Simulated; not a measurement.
# Spin waves in GaFe₃

GaFe₃, cubic, space group Fm3̄m (No. 225), with a = 5.783 Å. Magnons computed with LDA, from exchange couplings between the atomic moments.

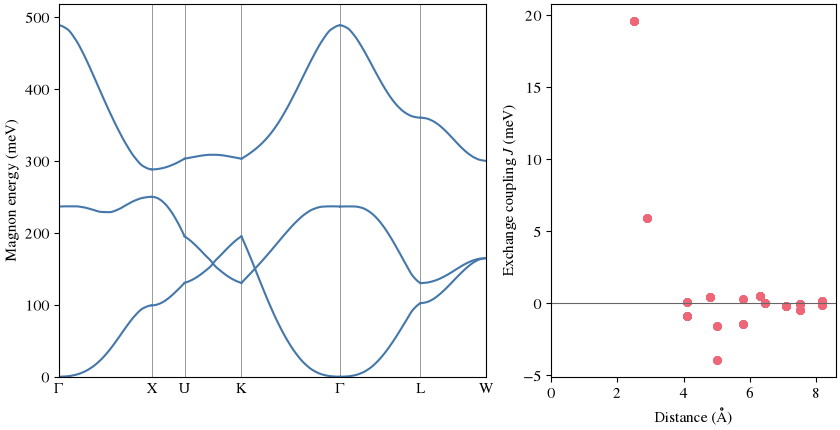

The order computed is ferromagnetic. It is the lowest of the few orders that were tried for this material, which needn't be the order found in nature. Three branches, one for each magnetic atom of the cell, reach up to 488.7 meV, at Γ. From Γ towards X the energy starts as the square of the wavevector, as it should in a ferromagnet. The right-hand panel shows the strongest couplings. The largest, 19.6 meV between Fe atoms 2.50 Å apart, favours parallel moments. Energies are minus the sum of J e·e′ over all pairs, each counted twice, with unit vectors e. The calculation is adiabatic: no gap from magnetic anisotropy, and no damping, which in a metal can wash out the upper branches.

The structure is taken as given: this run doesn't tell whether it is the form that the compound takes at room conditions.

Measured cost: 49 min on 2 threads of Arm Neoverse V1, shared host (SCF, exchange couplings and bands, from a saved state, LDA, spin-polarised, GaFe3, 4 atoms, k-mesh 14×14×14, cutoff 420 eV). The earlier runs whose files it reads are not counted.
